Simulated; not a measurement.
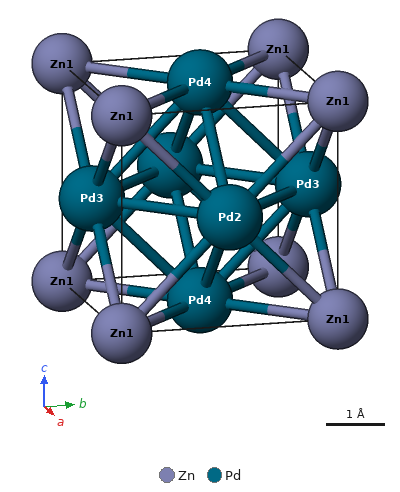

The input geometry (ball-and-stick view of the cell of the calculation, seen slightly off an axis; atoms are numbered from 1 in the order of the input). An atom can appear more than once, as a periodic image.

## Geometry relaxation of ZnPd$_{3}$ (part 1 of 2)

- system: ZnPd$_{3}$ (4 atoms in the cell)
- method: DFT PBEsol, scalar-relativistic, plane waves, PAW, no spin polarisation

The structure was made by swapping elements on the sites of another compound; it need not be a known phase. It belongs to a series of runs on one base structure; here: Pt -> Pd on all its sites, cell and atoms relaxed. Figures and captions count atoms from 1; the log counts them from 0 in places.

Log:
```
Engine: dft, aarch64-unknown-linux-gnu
Pseudopotentials: kind: paw
Pseudopotential: Zn, paw, valence charge 12, recommended cutoff 420 eV (normal), Zn.paw
Pseudopotential: Pd, paw, valence charge 18, recommended cutoff 420 eV (normal), Pd.paw
Functional definition: PBEsol
  exchange = pbesol_x
  correlation = pbesol_c
Crystal: 4 atoms, lattice volume = 60.186 Å³
Basis set: ecut = 420 eV, 1189 PW (Γ), exchange–correlation on 54×54×54 points (8 copies of the dense FFT grid, shifted against one another)
Bands: 40, of which v1, the nominal top of the filled ones, is band 33 counted from 1 (32 counted from 0)
Symmetry: 48 space group operations
Space group: Pm-3m (ITA 221), of the structure as read, at distance tolerance 3.9e-5 Å
k-points: 20 of 216
Non-local potential: Zn, projectors of the file, l = 0: 2, l = 1: 2, l = 2: 3, l = 3: 1
Non-local potential: Pd, projectors of the file, l = 0: 2, l = 1: 2, l = 2: 2, l = 3: 1
PAW form: soft (Blöchl's): semilocal exchange-correlation on the pseudo side does not see the compensation charge
PAW frozen core: Zn, regenerated for the run's functional, and the local potential with it (the file was generated under x = pbe(κ = 0.804, μ = 0.2195149727645171), c = pbe(β = 0.06672455060314922))
PAW frozen core: Pd, regenerated for the run's functional, and the local potential with it (the file was generated under x = pbe(κ = 0.804, μ = 0.2195149727645171), c = pbe(β = 0.06672455060314922))
PAW one-centre angular grid: Zn, 590 points (default); XC on 64 Gauss nodes
PAW one-centre angular grid: Pd, 590 points (default); XC on 64 Gauss nodes
Initial density: superposition of atomic densities (neutral atoms: chi_scale 0, normalization atom), corrected by the library's trained network
Initial wavefunctions: pseudopotential atomic-orbital guess
Functional: x = pbesol(κ = 0.804, μ = 0.12345679012345678), c = pbesol(β = 0.046)
SCF iter   1: F=—  HF=-24001.989492 eV  |F-HF|=—  |Δ(HF+E_count)|=         —  Δρ=1.41e-2  dr2=1.18e-1  ethr=1.77e-3  ⟨swp⟩=5.8  Hψ=3097  notcnv=0  defer=3
preconditioner: auto → Kerker (q_TF=auto, 2.771 Å⁻¹)  [metal: Δε(μ)=0.008 eV  Ē_g=9.314 eV  σ=0.100 eV  W_gap=0.05  n_scr=18 (ndim 8)  ℏωp=31.0 eV  f_vac=0.000  D(μ)=6.79/eV (n_scr^D=80)]
SCF iter   2: F=—  HF=-24001.969081 eV  |F-HF|=—  |Δ(HF+E_count)|=   2.04e-2  Δρ=5.70e-3  dr2=2.16e-2  ethr=1.78e-4  ⟨swp⟩=1.0  Hψ=960  notcnv=0  defer=4
SCF iter   3: F=—  HF=-24001.964940 eV  |F-HF|=—  |Δ(HF+E_count)|=   4.14e-3  Δρ=1.74e-3  dr2=1.18e-3  ethr=3.27e-5  ⟨swp⟩=2.4  Hψ=1088  notcnv=0  defer=4
SCF iter   4: F=—  HF=-24001.964541 eV  |F-HF|=—  |Δ(HF+E_count)|=   4.00e-4  Δρ=6.93e-4  dr2=3.61e-4  ethr=1.78e-6  ⟨swp⟩=2.0  Hψ=957  notcnv=0  defer=4
SCF iter   5: F=—  HF=-24001.964449 eV  |F-HF|=—  |Δ(HF+E_count)|=   9.13e-5  Δρ=2.21e-4  dr2=3.95e-5  ethr=5.47e-7  ⟨swp⟩=2.0  Hψ=1027  notcnv=0  defer=4
SCF iter   6: F=—  HF=-24001.964432 eV  |F-HF|=—  |Δ(HF+E_count)|=   1.71e-5  Δρ=4.42e-5  dr2=9.47e-7  ethr=5.98e-8  ⟨swp⟩=2.0  Hψ=1043  notcnv=0  defer=4
SCF iter   7: F=-24001.964432 eV  HF=-24001.964432 eV  |F-HF|=4.37e-8  |Δ(HF+E_count)|=   9.87e-8  Δρ=1.01e-5  dr2=6.82e-8  ethr=1.52e-10  ⟨swp⟩=7.7  Hψ=3398  notcnv=0
SCF 1 converged in 7 iterations: F = -24001.964432 eV  dr2 = 6.82e-8
  greatest PAW one-centre occupation: 0.999 electrons in one spin orbital (limit 2), on the Pd atom at site 3 (counted from 0), in its partial waves of l = 0
relax step   1: F+E_penalty+E_count = -24001.96443214 eV  Δ(F+E_penalty+E_count) = +0.000e0 eV  max|allowed force component| = 6.569e-29 eV/Å  Δτ_max = 0.0000 Å  P = -8.942 GPa  Ω = 60.186 Å³  (7 SCF iters, dr2 threshold 1.00e-7 eV, accepted)
Crystal: 4 atoms, lattice volume = 54.688 Å³
Basis set: ecut = 420 eV, 1045 PW (Γ), exchange–correlation on 54×54×54 points (8 copies of the dense FFT grid, shifted against one another)
Initial density: handed on by an earlier stage of this run
Initial wavefunctions: those handed on with the density
iter 1 solved again at ethr=3.14e-4 eV; its pass at ethr=3.10e-3 eV (dr2=2.07e-1 eV) is discarded
SCF iter   1: F=—  HF=-24002.061813 eV  |F-HF|=—  |Δ(HF+E_count)|=         —  Δρ=1.64e-2  dr2=2.10e-1  ethr=3.14e-4  ⟨swp⟩=1.0  Hψ=3626  notcnv=0
preconditioner: auto → Kerker (q_TF=auto, 2.815 Å⁻¹)  [metal: Δε(μ)=0.027 eV  Ē_g=10.097 eV  σ=0.100 eV  W_gap=0.15  n_scr=18 (ndim 8)  ℏωp=32.5 eV  f_vac=0.000  D(μ)=5.77/eV (n_scr^D=80)]
SCF iter   2: F=—  HF=-24002.029168 eV  |F-HF|=—  |Δ(HF+E_count)|=   3.26e-2  Δρ=8.18e-3  dr2=5.69e-2  ethr=3.14e-4  ⟨swp⟩=2.0  Hψ=869  notcnv=0
SCF iter   3: F=—  HF=-24002.017230 eV  |F-HF|=—  |Δ(HF+E_count)|=   1.19e-2  Δρ=2.86e-3  dr2=6.93e-3  ethr=8.61e-5  ⟨swp⟩=2.0  Hψ=1043  notcnv=0
SCF iter   4: F=—  HF=-24002.015329 eV  |F-HF|=—  |Δ(HF+E_count)|=   1.90e-3  Δρ=1.30e-3  dr2=7.98e-4  ethr=1.05e-5  ⟨swp⟩=2.0  Hψ=1092  notcnv=0
SCF iter   5: F=—  HF=-24002.015011 eV  |F-HF|=—  |Δ(HF+E_count)|=   3.18e-4  Δρ=3.58e-4  dr2=7.13e-5  ethr=1.21e-6  ⟨swp⟩=2.1  Hψ=1104  notcnv=0
SCF iter   6: F=—  HF=-24002.014966 eV  |F-HF|=—  |Δ(HF+E_count)|=   4.51e-5  Δρ=7.45e-5  dr2=2.52e-6  ethr=1.08e-7  ⟨swp⟩=2.0  Hψ=1142  notcnv=0
SCF iter   7: F=-24002.014965 eV  HF=-24002.014965 eV  |F-HF|=5.89e-8  |Δ(HF+E_count)|=   5.46e-7  Δρ=1.93e-5  dr2=1.70e-7  ethr=6.06e-10  ⟨swp⟩=7.9  Hψ=3375  notcnv=0
SCF 2 converged in 7 iterations: F = -24002.014965 eV  dr2 = 1.70e-7
  greatest PAW one-centre occupation: 0.999 electrons in one spin orbital (limit 2), on the Pd atom at site 1 (counted from 0), in its partial waves of l = 0
relax step   2: F+E_penalty+E_count = -24002.01496535 eV  Δ(F+E_penalty+E_count) = -5.053e-2 eV  max|allowed force component| = 7.889e-30 eV/Å  Δτ_max = 0.0000 Å  P = +7.838 GPa  Ω = 54.688 Å³  energy of the carried Pulay correction = +2.192e-3 eV  (7 SCF iters, dr2 threshold 4.00e-7 eV, accepted)
Crystal: 4 atoms, lattice volume = 57.125 Å³
Basis set: ecut = 420 eV, 1141 PW (Γ), exchange–correlation on 54×54×54 points (8 copies of the dense FFT grid, shifted against one another)
iter 1 solved again at ethr=7.47e-5 eV; its pass at ethr=3.10e-3 eV (dr2=4.93e-2 eV) is discarded
SCF iter   1: F=—  HF=-24002.074401 eV  |F-HF|=—  |Δ(HF+E_count)|=         —  Δρ=7.66e-3  dr2=4.96e-2  ethr=7.47e-5  ⟨swp⟩=1.5  Hψ=3897  notcnv=0
preconditioner: auto → Kerker (q_TF=auto, 2.795 Å⁻¹)  [metal: Δε(μ)=0.005 eV  Ē_g=9.742 eV  σ=0.100 eV  W_gap=0.03  n_scr=18 (ndim 8)  ℏωp=31.8 eV  f_vac=0.000  D(μ)=6.12/eV (n_scr^D=80)]
SCF iter   2: F=—  HF=-24002.067156 eV  |F-HF|=—  |Δ(HF+E_count)|=   7.25e-3  Δρ=3.81e-3  dr2=1.36e-2  ethr=7.47e-5  ⟨swp⟩=1.0  Hψ=800  notcnv=0
SCF iter   3: F=—  HF=-24002.064407 eV  |F-HF|=—  |Δ(HF+E_count)|=   2.75e-3  Δρ=1.36e-3  dr2=1.65e-3  ethr=2.06e-5  ⟨swp⟩=2.0  Hψ=918  notcnv=0
SCF iter   4: F=—  HF=-24002.063983 eV  |F-HF|=—  |Δ(HF+E_count)|=   4.24e-4  Δρ=5.85e-4  dr2=1.62e-4  ethr=2.50e-6  ⟨swp⟩=2.0  Hψ=1115  notcnv=0
SCF iter   5: F=—  HF=-24002.063875 eV  |F-HF|=—  |Δ(HF+E_count)|=   1.08e-4  Δρ=1.72e-4  dr2=1.50e-5  ethr=2.46e-7  ⟨swp⟩=2.0  Hψ=1086  notcnv=0
SCF iter   6: F=—  HF=-24002.063873 eV  |F-HF|=—  |Δ(HF+E_count)|=   2.08e-6  Δρ=3.58e-5  dr2=5.53e-7  ethr=2.28e-8  ⟨swp⟩=2.0  Hψ=1126  notcnv=0
SCF iter   7: F=-24002.063873 eV  HF=-24002.063873 eV  |F-HF|=9.52e-9  |Δ(HF+E_count)|=   1.01e-7  Δρ=7.55e-6  dr2=3.46e-8  ethr=6.06e-10  ⟨swp⟩=5.8  Hψ=2991  notcnv=0
SCF 3 converged in 7 iterations: F = -24002.063873 eV  dr2 = 3.46e-8
relax step   3: F+E_penalty+E_count = -24002.06387276 eV  Δ(F+E_penalty+E_count) = -4.891e-2 eV  max|allowed force component| = 1.075e-29 eV/Å  Δτ_max = 0.0000 Å  P = -0.882 GPa  Ω = 57.125 Å³  energy of the carried Pulay correction = +1.195e-3 eV  (7 SCF iters, dr2 threshold 4.00e-7 eV, accepted)
Crystal: 4 atoms, lattice volume = 56.869 Å³
iter 1 solved again at ethr=7.17e-7 eV; its pass at ethr=3.10e-3 eV (dr2=4.73e-4 eV) is discarded
SCF iter   1: F=—  HF=-24002.064888 eV  |F-HF|=—  |Δ(HF+E_count)|=         —  Δρ=8.12e-4  dr2=5.43e-4  ethr=7.17e-7  ⟨swp⟩=2.4  Hψ=3299  notcnv=0
preconditioner: auto → Kerker (q_TF=auto, 2.797 Å⁻¹)  [metal: Δε(μ)=0.021 eV  Ē_g=9.794 eV  σ=0.100 eV  W_gap=0.12  n_scr=18 (ndim 8)  ℏωp=31.9 eV  f_vac=0.000  D(μ)=6.42/eV (n_scr^D=80)]
SCF iter   2: F=—  HF=-24002.064814 eV  |F-HF|=—  |Δ(HF+E_count)|=   7.48e-5  Δρ=3.94e-4  dr2=1.41e-4  ethr=7.17e-7  ⟨swp⟩=1.0  Hψ=800  notcnv=0
SCF iter   3: F=—  HF=-24002.064750 eV  |F-HF|=—  |Δ(HF+E_count)|=   6.38e-5  Δρ=1.49e-4  dr2=2.00e-5  ethr=2.14e-7  ⟨swp⟩=2.0  Hψ=907  notcnv=0
SCF iter   4: F=—  HF=-24002.064744 eV  |F-HF|=—  |Δ(HF+E_count)|=   5.35e-6  Δρ=6.05e-5  dr2=1.95e-6  ethr=3.04e-8  ⟨swp⟩=2.0  Hψ=1107  notcnv=0
iter 5 did not close the SCF: its close was put off for the readings that it lacked (scf_convergence_deferred on its scf_iter line)
SCF iter   5: F=-24002.064744 eV  HF=-24002.064744 eV  |F-HF|=8.40e-8  |Δ(HF+E_count)|=   7.59e-7  Δρ=2.07e-5  dr2=1.92e-7  ethr=2.95e-9  ⟨swp⟩=2.0  Hψ=1094  notcnv=0
SCF iter   6: F=-24002.064744 eV  HF=-24002.064744 eV  |F-HF|=4.83e-9  |Δ(HF+E_count)|=   2.74e-8  Δρ=4.42e-6  dr2=8.51e-9  ethr=2.90e-10  ⟨swp⟩=2.3  Hψ=2686  notcnv=0
SCF 4 converged in 6 iterations: F = -24002.064744 eV  dr2 = 8.51e-9
relax step   4: F+E_penalty+E_count = -24002.06474370 eV  Δ(F+E_penalty+E_count) = -8.709e-4 eV  max|allowed force component| = 1.229e-29 eV/Å  Δτ_max = 0.0000 Å  P = -0.073 GPa  Ω = 56.869 Å³  energy of the carried Pulay correction = +1.298e-3 eV  (6 SCF iters, dr2 threshold 4.00e-7 eV, accepted)
Initial wavefunctions: pseudopotential atomic-orbital guess (no wavefunctions were taken with the density)
iter 1 solved again at ethr=1.37e-8 eV; its pass at ethr=3.10e-3 eV (dr2=9.01e-6 eV) is discarded
SCF iter   1: F=—  HF=-24002.063341 eV  |F-HF|=—  |Δ(HF+E_count)|=         —  Δρ=1.10e-4  dr2=1.45e-6  ethr=1.37e-8  ⟨swp⟩=3.5  Hψ=5194  notcnv=0
preconditioner: auto → Kerker (q_TF=auto, 2.797 Å⁻¹)  [metal: Δε(μ)=0.026 eV  Ē_g=9.794 eV  σ=0.100 eV  W_gap=0.15  n_scr=18 (ndim 8)  ℏωp=31.9 eV  f_vac=0.000  D(μ)=6.41/eV (n_scr^D=80)]
SCF iter   2: F=—  HF=-24002.063317 eV  |F-HF|=—  |Δ(HF+E_count)|=   2.40e-5  Δρ=1.00e-4  dr2=2.43e-6  ethr=2.20e-9  ⟨swp⟩=2.1  Hψ=1264  notcnv=0
SCF iter   3: F=—  HF=-24002.063316 eV  |F-HF|=—  |Δ(HF+E_count)|=   1.57e-7  Δρ=3.20e-5  dr2=2.64e-7  ethr=2.20e-9  ⟨swp⟩=2.1  Hψ=959  notcnv=0
SCF iter   4: F=—  HF=-24002.063316 eV  |F-HF|=—  |Δ(HF+E_count)|=   2.18e-7  Δρ=5.78e-6  dr2=2.51e-8  ethr=4.00e-10  ⟨swp⟩=2.0  Hψ=1004  notcnv=0
iter 5 did not close the SCF: its close was put off for the readings that it lacked (scf_convergence_deferred on its scf_iter line)
SCF iter   5: F=-24002.063316 eV  HF=-24002.063316 eV  |F-HF|=8.37e-11  |Δ(HF+E_count)|=   1.15e-8  Δρ=1.96e-6  dr2=1.62e-9  ethr=3.80e-11  ⟨swp⟩=2.0  Hψ=1127  notcnv=0
SCF iter   6: F=-24002.063316 eV  HF=-24002.063316 eV  |F-HF|=2.91e-11  |Δ(HF+E_count)|=   1.82e-9  Δρ=4.13e-7  dr2=6.40e-11  ethr=2.45e-12  ⟨swp⟩=2.0  Hψ=2667  notcnv=0
SCF 5 converged in 6 iterations: F = -24002.063316 eV  dr2 = 6.40e-11
relax step   5: F+E_penalty+E_count = -24002.06331625 eV  Δ(F+E_penalty+E_count) = +1.427e-3 eV  max|allowed force component| = 4.273e-30 eV/Å  Δτ_max = 0.0000 Å  P = -0.055 GPa  Ω = 56.869 Å³  stress off target by 5.54e-2 GPa  SCF on the basis re-selected at this cell (its energy is not comparable with the rows above)  (6 SCF iters)
```

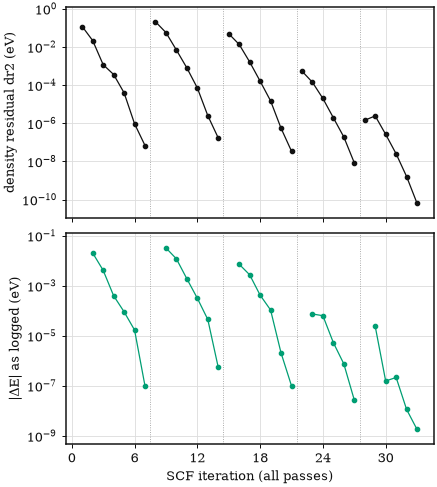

Convergence of the self-consistent field: density residual dr2 and size of the energy change against the SCF iteration. The dotted lines part the SCF passes of the relaxation: geometry steps, rejected trials and re-solves on a re-selected basis. The 5 passes take 6 to 7 iterations each, 33 in all.

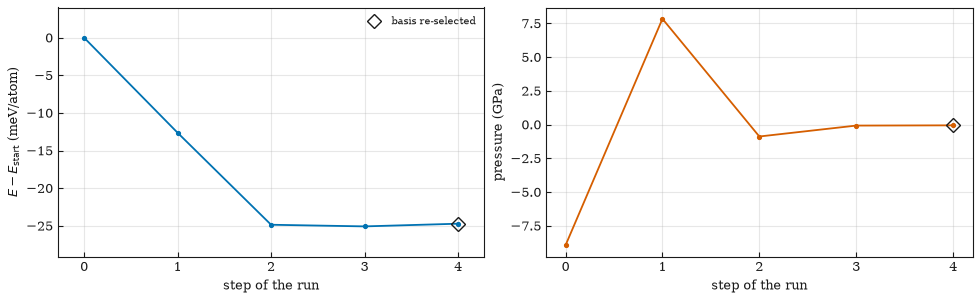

Progress of the relaxation, step by step (the first geometry is step 0 here and step 1 in the log).

The PBEsol cell relaxation behind this (4 atoms in its input) took 16 s on one thread of Arm Neoverse V1, with a peak memory of 0.34 GiB. The command was `dft run input.yaml --threads 1 --pin off --max-ram 2560MiB --backend cpu --events-out ev --progress --plain --runs-dir out`. The host was shared, so the time is rough. The program was a development build.
